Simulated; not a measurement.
# InAs (F-43m): modes against uniaxial strain along [110], part 2 of 2

Wanted: the shifts of the zone-centre modes of InAs (F-43m) with strain.

DFT PBEsol, scalar-relativistic, plane waves, PAW; PAW set soft_1.

So far. Step 3 (Tight relaxation): The largest force component left is 0.60 meV/Å and the pressure is -0.001 GPa, within the tolerances set. The cell now holds 28.20 Å³/atom.

The database entry behind the starting cell differs from later determinations by our own check (about 0.4 % short), so it need not match the best structure at ambient conditions.

**4. Zone-centre response at rest**

The force constants come from the linear response of the density to a displacement.

The modes at rest are the reference of the series.

input.yaml

```yaml
crystal:
  lattice:
    - [0.0, 3.0436657386, 3.0436657386]
    - [3.0436657386, 0.0, 3.0436657386]
    - [3.0436657386, 3.0436657386, 0.0]
  atoms:
    - { symbol: As, position: [0.7499795411, 0.7499795411, 0.7499795411] }
    - { symbol: In, position: [2.04589e-05, 2.04589e-05, 2.04589e-05] }
kpoints:
  mp_grid: { grid: [12, 12, 12], shift: [0.5, 0.5, 0.5] }
hamiltonian:
  xc: pbesol
  pseudopotentials: { kind: paw, paw: { folder: soft_1 }, xc_functional: pbe }
scf:
  occupations: { method: gaussian, width: 0.015 }
output:
  eigenvalues: true
phonons:
  method: dfpt
```

The run is started by

```
> dft run input.yaml --threads 4 --pin off --max-ram 10240MiB --backend cpu --events-out ev --progress --plain --runs-dir out
```

Numbers of over 12 decimals in the logs are rounded to 6 here.

Log:

```text
[...]
Crystal: 2 atoms, lattice volume = 56.392 Å³
Basis set: ecut = 420 eV, 1067 PW (Γ), exchange–correlation on 60×60×60 points (8 copies of the dense FFT grid, shifted against one another)
Bands: 18, of which v1, the nominal top of the filled ones, is band 14 counted from 1 (13 counted from 0)
Symmetry: 6 space group operations
k-points: 468 of 1728 (irreducible under 2 space group operations, time reversal used)
[...]
SCF iter   1: F=—  HF=-10338.985608 eV  |F-HF|=—  |Δ(HF+E_count)|=         —  Δρ=2.81e-2  dr2=3.56e-1  ethr=3.10e-3  ⟨swp⟩=6.0  Hψ=42154  notcnv=0
[...]
SCF iter  10: F=-10338.896946 eV  HF=-10338.896946 eV  |F-HF|=1.82e-12  |Δ(HF+E_count)|=  5.46e-12  Δρ=2.36e-8  dr2=4.16e-13  ethr=1.00e-12  ⟨swp⟩=5.0  Hψ=34178  notcnv=0
SCF 1 converged in 10 iterations: F = -10338.896946 eV  dr2 = 4.16e-13
[...]
DFPT response loops at Γ: preconditioner auto → none (the input reference at scf.mixing.eps_inf says where Resta's filter doesn't serve); β = 0.50; Broyden in place of MSR1
SCF converged after 10 iterations
Free energy (F): -10338.896946 eV
[...]
Internal energy: -10338.896946 eV  (E = F + TS)
E sigma→0 (E₀):  -10338.896946 eV
Fermi energy:    7.428747 eV
[...]
--- Band table (eV; the first three rows and the last of 468) ---
  k-point 0: bands = [... 10 lower, -4.4714, 6.4989, 7.2519, 7.2519, 7.6051, 11.1297, 11.1698, 11.1698]
  k-point 1: bands = [... 10 lower, -4.3780, 5.6520, 6.9955, 7.2049, 8.2111, 11.0774, 11.2559, 11.5152]
  k-point 2: bands = [... 10 lower, -4.1548, 4.5083, 6.7028, 7.0101, 8.5523, 11.3902, 11.5294, 11.9405]
  k-point 467: bands = [... 10 lower, -3.0623, 1.5863, 6.1582, 6.2786, 8.2780, 11.8184, 11.9615, 14.0375]
--- Phonons (Γ-DFPT): 2 representative perturbations + reference, on 468 of 1728 k-points (Σ response iterations 6) ---
  k mesh reduced under 2 symmetry operations, with k and −k counted as one. Each operation leaves every solved perturbation unchanged. A smaller set is not used because it would not reduce the number of displacements times k-points to solve
  ASR residual: 4.587e-5 → 0.000e0 eV/Å²; symmetrization residual: 1.768e-5 eV/Å²
  ASR residual per site (eV/Å²): 1.77e-5 4.59e-5
  Γ frequencies (cm⁻¹): 0.00 0.00 0.00 209.49 209.49 209.49
  non-analytic LO–TO correction: not included (Born effective charges unavailable; polar crystals: no LO–TO splitting at Γ)
```

Run time: 37 s. Hardware: 4 threads of Arm Neoverse V1, shared host; peak memory 1.5 GiB; 2.4 min of CPU time.

The column dr2 measures how far the density is from self-consistency, as an energy; F and HF (Harris–Foulkes) agree once it is small.

Numbers from this step:

* sum-rule residual before enforcement: 4.59e-5 eV/Å²
* highest optical mode at the zone centre (no LO-TO term): 209.5 cm⁻¹
* lowest optical zone-centre mode: 209.5 cm⁻¹

Patterns of degenerate modes are one choice out of their space. The modes at Γ (shares of kinetic energy by element, %):

```csv
mode,frequency (cm⁻¹),As %,In %
1,0.0,39,61
2,0.0,39,61
3,0.0,39,61
4,209.5,61,39
5,209.5,61,39
6,209.5,61,39
```

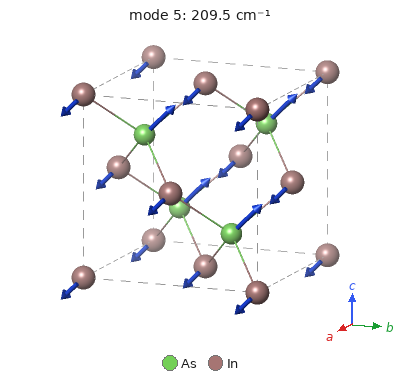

Displacement patterns of mode 5 at Γ; arrows are exaggerated. Bonds to atoms that aren't drawn are left out. Some periodic images of atoms are drawn too.

Before it was imposed, the acoustic sum rule was missed by 4.6e-5 eV/Å². Small misses are needed for a sound result but don't prove that mesh and cutoff are converged. The lowest optical mode is real, 209 cm⁻¹.

**5. Relaxation of a member: uniaxial strain of +4 % along [110]**

The cell takes a uniaxial strain of +4 % along [110]. The strained length and the angles are held, while the rest of the cell and the atoms relax.

input.yaml, the sections that differ from step 4:

```yaml
crystal:
  lattice:
    - [0.0610484538, 3.1043639143, 2.9917480082]
    - [3.1043639143, 0.0610484538, 2.9917480082]
    - [3.1654123682, 3.1654123682, 0.0]
  atoms:
    - { symbol: As, position: [0.7524824766, 0.7524824766, 0.7474851947] }
    - { symbol: In, position: [-0.0024824766, -0.0024824766, 0.0025148053] }
  conventional_axes: [[0, 0, 1], [1, -1, 0], [1, 1, -1]]
output:
  forces: true
  stress: true
  eigenvalues: true
relax:
  adjacent_minimum: "off"
  f_tol: 0.001
  max_steps: 60
  cell: { stress_tol: 0.01, fix: [a, angles] }
# kpoints, hamiltonian, scf: as in step 4
# phonons: removed
```

Log:

```text
[...]
Crystal: 2 atoms, lattice volume = 57.641 Å³
Basis set: ecut = 420 eV, 1117 PW (Γ), exchange–correlation on 60×60×60 points (8 copies of the dense FFT grid, shifted against one another)
Bands: 18, of which v1, the nominal top of the filled ones, is band 14 counted from 1 (13 counted from 0)
Symmetry: 2 space group operations
[...]
k-points: 468 of 1728 (time reversal used)
[...]
--- Relaxed structure (4 steps of the walk, 4 accepted, 1 SCFs on fresh bases) ---
[...]
cell:  # Å, volume = 57.2970 Å³
    - [0.060884, 3.104528, 2.973565]
    - [3.104528, 0.060884, 2.973565]
    - [3.1654123682, 3.1654123682, 3.215337778600406e-13]
  atoms:
    - { symbol: As, position: [0.753292, 0.753292, 0.746677] }
    - { symbol: In, position: [-0.00329183, -0.00329183, 0.00332268] }
[key lines of the parts left out:]
SCF converged after 5 iterations
Free energy (F): -10338.877888 eV
Fermi energy:    7.231736 eV
P = ⅓ Tr σ = -0.8886 GPa (-8.886 kbar)
```

Run time: 59 s. Hardware: 4 threads; peak memory 0.81 GiB; 3.9 min of CPU time.

Step by step:

```csv
step,energy less that of the first step (eV),largest force component (eV/Å),pressure (GPa),volume (Å³)
1,0.0000,0.0599,-1.16,57.64
2,-0.0006,0.0400,-0.81,57.20
3,-0.0008,0.0019,-0.89,57.30
4,-0.0008,0.0001,-0.89,57.30
5*,-0.0007,0.0001,-0.89,57.30
```

Relaxation steps marked * repeat the geometry before them on a plane-wave basis chosen anew for their cell, so energy and pressure can jump there.

The run keeps the 2 symmetry operations that it works with, so distortions that break them were not tested.

```csv
"conventional cell, symmetrised",before,after,change
a (Å),4.304,4.304,+0.0 %
b (Å),4.477,4.477,+0.0 %
c (Å),5.983,5.947,-0.6 %
volume (Å³/atom),28.82,28.65,-0.6 %
```

Final coordinates:

```xyz
2
Lattice="0.0609 3.1045 2.9736 3.1045 0.0609 2.9736 3.1654 3.1654 0.0000" Properties=species:S:1:pos:R:3 pbc="T T T"
As    4.7480    4.7480    4.4799
In    0.0001    0.0001   -0.0196
```

Numbers from this step:

```yaml
pressure: -0.8886 GPa
gap_on_the_k_mesh: 0.2636 eV
volume_per_atom: 28.65 Å³
```

The largest force component left is 0.11 meV/Å.

**6. Zone-centre modes of the member: uniaxial strain of +4 % along [110]**

The zone-centre modes follow for uniaxial strain of +4 % along [110].

input.yaml, the sections that differ from step 5:

```yaml
crystal:
  lattice:
    - [0.0608842392, 3.1045281289, 2.9735646388]
    - [3.1045281289, 0.0608842392, 2.9735646388]
    - [3.1654123682, 3.1654123682, 0.0]
  atoms:
    - { symbol: As, position: [0.7532918337, 0.7532918337, 0.7466773188] }
    - { symbol: In, position: [-0.0032918337, -0.0032918337, 0.0033226812] }
output:
  eigenvalues: true
phonons:
  method: dfpt
# kpoints, hamiltonian, scf: as in step 5
# relax: removed
```

Log:

```text
[...]
Crystal: 2 atoms, lattice volume = 57.297 Å³
Basis set: ecut = 420 eV, 1117 PW (Γ), exchange–correlation on 60×60×60 points (8 copies of the dense FFT grid, shifted against one another)
Bands: 18, of which v1, the nominal top of the filled ones, is band 14 counted from 1 (13 counted from 0)
Symmetry: 2 space group operations
k-points: 864 of 1728 (irreducible under 1 space group operation, time reversal used)
[...]
SCF iter   1: F=—  HF=-10338.965896 eV  |F-HF|=—  |Δ(HF+E_count)|=         —  Δρ=2.76e-2  dr2=3.50e-1  ethr=3.10e-3  ⟨swp⟩=6.0  Hψ=77957  notcnv=0
[...]
SCF iter  10: F=-10338.877888 eV  HF=-10338.877888 eV  |F-HF|=5.46e-12  |Δ(HF+E_count)|=  1.09e-11  Δρ=6.69e-8  dr2=2.44e-12  ethr=1.00e-12  ⟨swp⟩=5.9  Hψ=66233  notcnv=0
SCF 1 converged in 10 iterations: F = -10338.877888 eV  dr2 = 2.44e-12
[...]
DFPT response loops at Γ: preconditioner auto → Resta (q_TF=auto, 2.421 Å⁻¹)  ε∞=15.1 (no band partly filled); β = 1.00, the filter's whole step (`scf.mixing.beta` (0.50) is not read by the response loops at its default; to damp them type it under 1.00, their step now; it binds the ground state too); Broyden in place of MSR1
SCF converged after 10 iterations
Free energy (F): -10338.877888 eV
[...]
Internal energy: -10338.877888 eV  (E = F + TS)
E sigma→0 (E₀):  -10338.877888 eV
Fermi energy:    7.231735 eV
[...]
--- Band table (eV; the first three rows and the last of 864) ---
  k-point 0: bands = [... 10 lower, -4.5709, 6.1817, 7.0454, 7.0999, 7.3636, 10.8022, 10.9265, 11.1762]
  k-point 1: bands = [... 10 lower, -4.4873, 5.3244, 6.8794, 7.0442, 7.9684, 10.8469, 11.2025, 11.2480]
  k-point 2: bands = [... 10 lower, -4.2817, 4.2275, 6.5835, 6.8426, 8.3979, 11.2380, 11.4698, 11.5645]
  k-point 863: bands = [... 10 lower, -3.1543, 1.5034, 5.7604, 6.1761, 7.8496, 11.4221, 11.8330, 13.7841]
[...]
k mesh reduced under 1 symmetry operation, with k and −k counted as one. Each operation leaves every solved perturbation unchanged. A smaller set is not used because it would not reduce the number of displacements times k-points to solve
  ASR residual: 2.518e-5 → 0.000e0 eV/Å²; symmetrization residual: 1.898e-5 eV/Å²
  ASR residual per site (eV/Å²): 2.52e-5 2.01e-5
  Γ frequencies (cm⁻¹): 0.00 0.00 0.00 200.61 202.67 208.97
[...]
```

Run time: 1.7 min. Hardware: 4 threads; peak memory 2.5 GiB; 6.3 min of CPU time.

Numbers from this step:

```yaml
sum_rule_residual_before_enforcement: 2.52e-5 eV/Å²
highest_optical_mode_at_the_zone_centre_no_lo_to_term: 209.0 cm⁻¹
lowest_optical_zone_centre_mode: 200.6 cm⁻¹
```

Patterns of degenerate modes are one choice out of their space. The modes at Γ (shares of kinetic energy by element, %):

```csv
mode,frequency (cm⁻¹),As %,In %
1,0.0,39,61
2,0.0,39,61
3,0.0,39,61
4,200.6,61,39
5,202.7,61,39
6,209.0,61,39
```

Without the LO-TO term the lowest optical mode is real, 201 cm⁻¹, and the highest lies at 209.0 cm⁻¹.

**7. A member of the series: uniaxial strain of -4 % along [110]**

The cell takes a uniaxial strain of -4 % along [110]. The strained length and the angles are held, while the rest of the cell and the atoms relax.

input.yaml, the sections that differ from step 6:

```yaml
crystal:
  lattice:
    - [-0.0620600408, 2.9839791498, 3.0926332282]
    - [2.9839791498, -0.0620600408, 3.0926332282]
    - [2.921919109, 2.921919109, 0.0]
  atoms:
    - { symbol: As, position: [0.7473658354, 0.7473658354, 0.7526185124] }
    - { symbol: In, position: [0.0026341646, 0.0026341646, -0.0026185124] }
  conventional_axes: [[0, 0, 1], [1, -1, 0], [1, 1, -1]]
output:
  forces: true
  stress: true
  eigenvalues: true
relax:
  adjacent_minimum: "off"
  f_tol: 0.001
  max_steps: 60
  cell: { stress_tol: 0.01, fix: [a, angles] }
# kpoints, hamiltonian, scf: as in step 6
# phonons: removed
```

Log:

```text
[...]
Crystal: 2 atoms, lattice volume = 55.051 Å³
Basis set: ecut = 420 eV, 1055 PW (Γ), exchange–correlation on 60×60×60 points (8 copies of the dense FFT grid, shifted against one another)
Bands: 18, of which v1, the nominal top of the filled ones, is band 14 counted from 1 (13 counted from 0)
Symmetry: 2 space group operations
[...]
k-points: 468 of 1728 (time reversal used)
[...]
k-point 467: bands = [... 10 lower, -2.7807, 1.8259, 5.9349, 6.3506, 8.7516, 11.8624, 12.2134, 14.4197]
--- Relaxed structure (4 steps of the walk, 4 accepted, 1 SCFs on fresh bases) ---
[...]
cell:  # Å, volume = 55.3527 Å³
    - [-0.062557, 2.984476, 3.108589]
    - [2.984476, -0.062557, 3.108589]
    - [2.921919, 2.921919, 0.0]
  atoms:
    - { symbol: As, position: [0.746470, 0.746470, 0.753518] }
    - { symbol: In, position: [0.0035299, 0.0035299, -0.00351847] }
[key lines of the parts left out:]
SCF converged after 6 iterations
Free energy (F): -10338.875326 eV
Fermi energy:    7.751912 eV
P = ⅓ Tr σ = 1.0359 GPa (10.359 kbar)
```

Run time: 56 s. Hardware: 4 threads; peak memory 0.79 GiB.

The steps of the relaxation:

```csv
step,energy less that of the first step (eV),largest force component (eV/Å),pressure (GPa),volume (Å³)
1,0.0000,0.0917,1.41,55.05
2,-0.0008,0.0347,0.94,55.43
3,-0.0009,0.0005,1.04,55.35
4,-0.0009,0.0000,1.04,55.35
5*,-0.0010,0.0000,1.04,55.35
```

Relaxation steps marked * repeat the geometry before them on a plane-wave basis chosen anew for their cell, so energy and pressure can jump there.

The run keeps the 2 symmetry operations that it works with, so distortions that break them were not tested.

```csv
"conventional cell, symmetrised",before,after,change
a (Å),4.132,4.132,-0.0 %
b (Å),4.308,4.309,+0.0 %
c (Å),6.185,6.217,+0.5 %
volume (Å³/atom),27.53,27.68,+0.5 %
```

Final coordinates:

```
As In
1.0
    -0.06256    2.98448    3.10859
     2.98448   -0.06256    3.10859
     2.92192    2.92192    0.00000
As In
1 1
Direct
  0.74647 0.74647 0.75352
  0.00353 0.00353 0.99648
```

This step gave:

| Item | Value |
| --- | --- |
| pressure | 1.036 GPa |
| gap on the k-mesh | 0.3964 eV |
| volume per atom | 27.68 Å³ |

The largest force component left is 0.0031 meV/Å.

**8. Modes of this member: uniaxial strain of -4 % along [110]**

The zone-centre modes follow for uniaxial strain of -4 % along [110].

input.yaml, the sections that differ from step 7:

```yaml
crystal:
  lattice:
    - [-0.0625567876, 2.9844758966, 3.10858881]
    - [2.9844758966, -0.0625567876, 3.10858881]
    - [2.921919109, 2.921919109, 0.0]
  atoms:
    - { symbol: As, position: [0.7464701006, 0.7464701006, 0.7535184711] }
    - { symbol: In, position: [0.0035298994, 0.0035298994, -0.0035184711] }
output:
  eigenvalues: true
phonons:
  method: dfpt
# kpoints, hamiltonian, scf: as in step 7
# relax: removed
```

Log:

```text
[...]
Crystal: 2 atoms, lattice volume = 55.353 Å³
Basis set: ecut = 420 eV, 1055 PW (Γ), exchange–correlation on 60×60×60 points (8 copies of the dense FFT grid, shifted against one another)
Bands: 18, of which v1, the nominal top of the filled ones, is band 14 counted from 1 (13 counted from 0)
Symmetry: 2 space group operations
k-points: 864 of 1728 (irreducible under 1 space group operation, time reversal used)
[...]
k-point 1: bands = [... 10 lower, -4.2346, 6.0319, 7.1458, 7.3771, 8.4567, 11.3012, 11.3220, 12.0082]
  k-point 2: bands = [... 10 lower, -3.9912, 4.8498, 6.8761, 7.1940, 8.7107, 11.4561, 11.6266, 12.5155]
  k-point 863: bands = [... 10 lower, -2.9372, 1.6840, 6.3219, 6.7119, 8.6835, 12.1888, 12.3737, 14.3833]
[...]
ASR residual: 2.150e-5 → 0.000e0 eV/Å²; symmetrization residual: 1.812e-5 eV/Å²
  ASR residual per site (eV/Å²): 2.15e-5 1.48e-5
  Γ frequencies (cm⁻¹): 0.00 0.00 0.00 210.80 213.75 216.73
[...]
[key lines of the parts left out:]
SCF converged after 10 iterations
Free energy (F): -10338.875326 eV
Fermi energy:    7.751911 eV
```

Elapsed: 1.7 min, on 4 threads; peak memory 2.5 GiB.

Numbers from this step:

- sum-rule residual before enforcement: 2.15e-5 eV/Å²
- highest optical mode at the zone centre (no LO-TO term): 216.7 cm⁻¹
- lowest optical zone-centre mode: 210.8 cm⁻¹

Patterns of degenerate modes are one choice out of their space. Modes at Γ, with each element's share of the kinetic energy:

```csv
mode,frequency (cm⁻¹),As %,In %
1,0.0,39,61
2,0.0,39,61
3,0.0,39,61
4,210.8,61,39
5,213.8,61,39
6,216.7,61,39
```

Without the LO-TO term the lowest optical mode is real, 211 cm⁻¹, and the highest lies at 216.7 cm⁻¹.

Between step 4 and this run (strain -4 %) the value for the highest optical mode at the zone centre (no LO-TO term) moves from 209 cm⁻¹ to 217 cm⁻¹ (+3 %).

**9. The series together**

The members are set side by side, also those not shown above.

Stress is positive in compression; energies are extrapolated to zero smearing, and E0 is that at rest; the edges not held and the atoms are relaxed in each cell; all runs use 12×12×12 k points and Gaussian smearing of 0.015 eV. State of the crystal along the series:

```csv
strain (%),stress along the axis (GPa),free strain along [-110] (%),free strain along [001] (%),E - E0 (meV/atom)
-4,3.107,0.1106,2.133,10.81
-3,2.288,0.07798,1.609,5.974
-2,1.495,0.04583,1.083,2.604
-1,0.7305,0.02333,0.5422,0.6338
0,-0.009489,0,0,0
1,-0.7178,-0.008798,-0.5567,0.6366
2,-1.397,-0.0132,-1.126,2.481
3,-2.047,-0.01151,-1.706,5.466
4,-2.666,-7.18e-4,-2.303,9.529
```

Optical modes are counted from below at rest and tracked from member to member by their patterns, and modes that stay within 0.3 cm⁻¹ of each other stand once; labels, where given, are those at rest; the edges not held and the atoms are relaxed in each cell; all runs use 12×12×12 k points and Gaussian smearing of 0.015 eV. Optical modes along the series:

```csv
strain (%),"optical mode 1, moving along [110] (cm⁻¹)","optical mode 2, moving along [001] (cm⁻¹)","optical mode 3, moving along [-110] (cm⁻¹)"
-4,213.8,216.7,210.8
-3,213.1,214.9,210.4
-2,212.2,213.1,210
-1,211,211.3,209.7
0,209.5,209.5,209.5
1,207.7,207.7,209.3
2,205.6,206,209.1
3,203.3,204.3,209
4,200.6,202.7,209
```

Value and slope at zero strain of a cubic (a lower polynomial where under five rows exist) through the rows within 2 % of rest. Slopes at rest:

```csv
mode,frequency (cm⁻¹),shift per percent of strain (cm⁻¹),shift per GPa of compressive stress (cm⁻¹)
"optical mode 1, moving along [110]",209.5,-1.66,2.29
"optical mode 2, moving along [001]",209.5,-1.76,2.43
"optical mode 3, moving along [-110]",209.5,-0.22,0.3
```

**10. Outcome**

| Item | Value |
| --- | --- |
| members | 9 |
| highest optical mode at the zone centre (no LO-TO term), at rest | 209.5 cm⁻¹ |
| Young’s modulus along [110] | 72.5 GPa |
| optical mode 1, moving along [110], shift per percent | -1.66 cm⁻¹ |
| optical mode 2, moving along [001], shift per percent | -1.76 cm⁻¹ |
| optical mode 3, moving along [-110], shift per percent | -0.22 cm⁻¹ |

The stress changes by 0.72 GPa for each percent, a Young’s modulus of 72 GPa along [110]. For each percent the free edges respond with -0.02 % along [-110] and -0.55 % along [001]. The strain lowers the symmetry: the level at 209.5 cm⁻¹ splits, into 213.8, 216.7 and 210.8 cm⁻¹ at -4 %. The fastest shift in the table of slopes is -1.8 cm⁻¹ for each percent (optical mode 2, moving along [001]), or 2.4 cm⁻¹ for each GPa of compressive stress. For small strain, the measured shift of a line that Raman or infrared light can see, divided by its slope, estimates the stress, if the state of stress is of this kind. These are harmonic frequencies at zero temperature: anharmonic shifts, linewidths and thermal expansion are left out. The PAW files were made for PBE; the program adapts parts of them to the functional of the run, but their partial waves stay those of PBE, an approximation that was not tested in this session. Only the zone centre was solved, so an instability at another wavevector cannot show here. The k mesh is shifted off Γ, so the gap on the mesh misses a band edge that lies there. The shift also lowers the symmetry that the program can use, which splits degenerate modes slightly; labels are left out.

[Logs are printed without paths, hosts, clocks, repeated set-up lines and the standing remarks that a program may print on its own settings, such as how far it seeks lower states.]

[Hosts, paths, dates, database ids (printed as entryN), source tags and the programs' standing remarks are cut or masked in the printed files.]
